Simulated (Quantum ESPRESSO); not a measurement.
# Atomic motion in the optical modes of CaSiO₃

CaSiO₃, cubic, space group Pm3̄m (No. 221). The arrows show how the atoms move in one of the vibrations at the zone centre; half a period later all arrows turn round. Modes computed with LDA in Quantum ESPRESSO (a plane-wave cutoff of 1143 eV and 6 × 6 × 6 k-points), at the computed lattice constants.

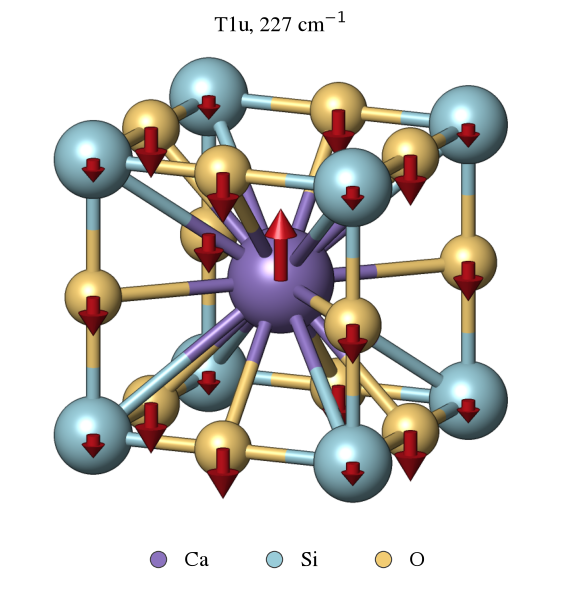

The T1u mode at 227 cm⁻¹ is threefold, so the motion can also point elsewhere; in it Ca has 63 % of the kinetic energy. The electric field that a polar vibration sets up near the zone centre splits off a longitudinal mode at a higher frequency, which isn't drawn here.

The structure is taken as given: this run doesn't tell whether it is the form that the compound takes at room conditions.

Measured cost of this study's runs, whether or not they are used above (LDA, CaSiO3, 5 atoms, k-mesh 6×6×6, cutoff 84 Ry), on shared hosts:

| program | run | hardware | wall time |
| --- | --- | --- | --- |
| Quantum ESPRESSO's pw.x | SCF | 4 MPI ranks of Arm Neoverse V1 | 11 s |
| Quantum ESPRESSO's ph.x | phonons by linear response | 4 MPI ranks of Arm Neoverse V1 | 10 min |
| Quantum ESPRESSO's dynmat.x | zone-centre modes, IR and Raman | 1 thread of Arm Neoverse V1 | 0.45 s |

Each time is that of one step. Some steps read the files of earlier runs, which need not all be listed here.

[This study's Quantum ESPRESSO runs used a patched development version (8.0dev).]
